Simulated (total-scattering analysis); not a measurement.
# G(r) of aqueous NiBr₂, 0.6 mol/kg

Aqueous NiBr₂, 0.6 mol/kg at 300 K, in a periodic box of 909 atoms; classical molecular dynamics, divalent ions of Li, Roberts, Chakravorty and Merz (J. Chem. Theory Comput. 9, 2733 (2013)); Joung-Cheatham ions (J. Phys. Chem. B 112, 9020 (2008)); SPC/E water (Berendsen, Grigera and Straatsma, J. Phys. Chem. 91, 6269 (1987)). The density is 1.10 g/cm³. All curves are averages over 12.5 ps.

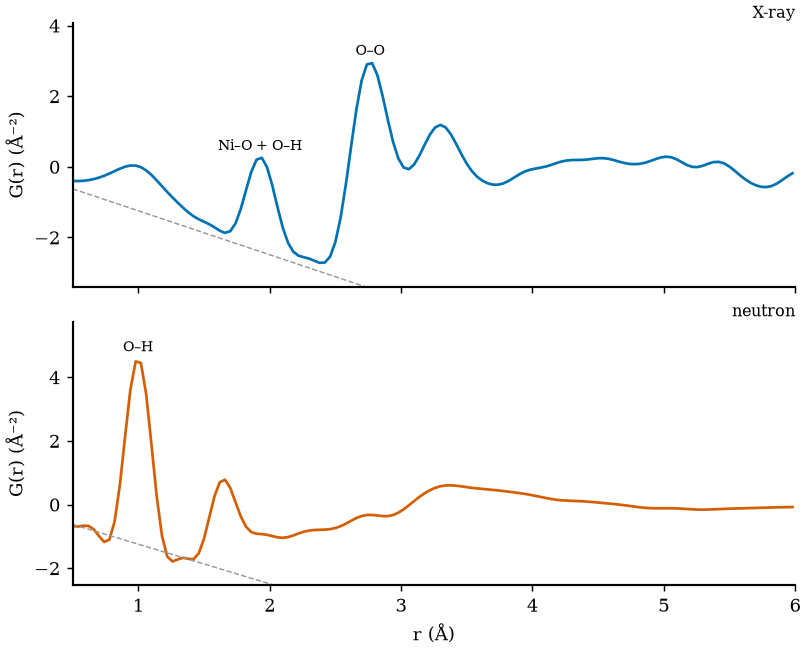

In the X-ray curve the peak at 1.93 Å comes mainly from Ni–O and O–H pairs together and that at 2.76 Å from O–O pairs. In the neutron curve the peak at 1.00 Å comes mainly from O–H pairs. X-rays bring out O–O (53 % of their weight at Q = 0, 9 % for neutrons), neutrons H–H (47 % against 3 %). Hydrogen is taken as deuterium. The dashed line is −4πρ₀r, with 0.0990 atoms per Å³, which an ideal G(r) follows below the shortest distance between atoms. The curves include the broadening of a measurement up to Q = 25 Å⁻¹ with a Lorch window.

The run (LAMMPS, dynamics of 21800 steps in all, NiH200Br2O100, 909 atoms) took 2.3 min on 1 thread of Arm Neoverse N1, shared host.
